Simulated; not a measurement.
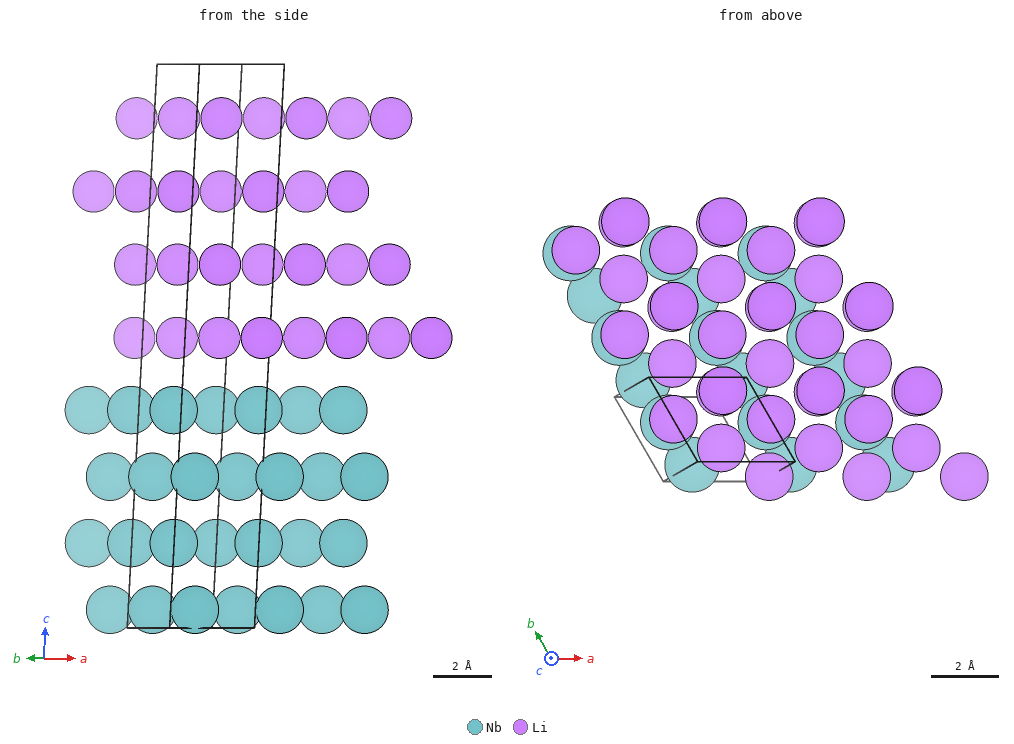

A spheres-only picture of a periodic stack of two materials, seen from the side and from above; the box is the simulation cell in a reduced setting, and 3×3 cells are drawn in the plane (a layer on the cell's face shows at both ends).

What does the stack consist of?

Nb (1 1 1) (Fm-3m, 4 atoms) and Li (1 1 1) (Fm-3m, 4 atoms).

Give the in-plane cell and the period of the stack.

The in-plane vectors are 2.95 and 2.95 Å long, those of Nb, to which Li is strained; the stack repeats after 19.6 Å.

The atoms and the stacking vector were relaxed with the program, DFT PBEsol, scalar-relativistic, plane waves, PAW, the in-plane cell held. The two parents, named as they started, are listed structures, not always the stable forms, and thin layers can change their stacking on relaxation.

Timing: the PBEsol cell relaxation behind this (8 atoms in its input) took 7.9 min of wall time on one thread (processor not recorded). The program was a development build.
